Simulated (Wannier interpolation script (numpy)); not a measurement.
# How Rh turns charge current into spin current

Rhodium (Rh) (space group Fm3̄m, No. 225), a = 3.796 Å. The sum runs over 144 × 144 × 144 k-points of a Wannier model, built from a PBE run with spin–orbit coupling in Quantum ESPRESSO on 6 × 6 × 6 points, with Fermi occupations at 300 K. Here σ^z_xy means spin along z carried along x by a field along y, in units of (ħ/e) S/cm; papers that use ħ/2e print twice the number. In this cubic crystal one number holds for every such set of perpendicular axes, up to the sign.

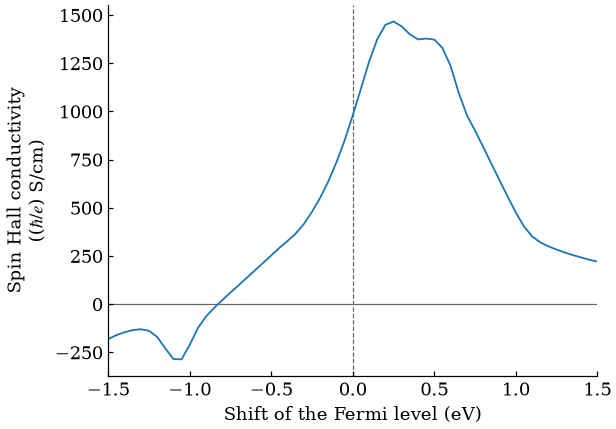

The spin Hall conductivity of the neutral crystal, at zero shift, is 980 (ħ/e) S/cm. A shift by up to 0.1 eV either way takes it anywhere between 736 and 1260 (ħ/e) S/cm. The curve crosses zero at about −0.85 eV. The curve lies farthest from zero at +0.25 eV, with 1470 (ħ/e) S/cm. The unnamed code, with its own potentials, gives 1010 (ħ/e) S/cm for the same cell. Across the transition series the intrinsic value tends to be negative up to about half filling of the d shell and positive beyond. Rh, with 9 valence electrons, follows that rule. The horizontal axis shifts the Fermi level through fixed bands, a rough stand-in for doping or alloying. The sum holds the intrinsic contribution only, without scattering.

Values given without a source come from calculations.

Measured cost of this study's runs, whether or not they are used above (PBE, spin-orbit, Rh, 1 atom, cutoff 1020.4 eV), on shared hosts:

| program | run | k-mesh | hardware | wall time |
| --- | --- | --- | --- | --- |
| Quantum ESPRESSO's pw.x | SCF | 9×9×9 | 2 MPI ranks of Intel Xeon 6975P-C (Granite Rapids) | 8.5 s |
| Quantum ESPRESSO's pw.x | states at fixed density | 6×6×6 | 2 MPI ranks of Intel Xeon 6975P-C (Granite Rapids) | 62 s |
| Wannier interpolation script | sums over meshes up to 144×144×144 | 6×6×6 | 2 threads of Intel Xeon 6975P-C (Granite Rapids) | 49 s |

Each time is that of one step. Some steps read the files of earlier runs, which need not all be listed here.
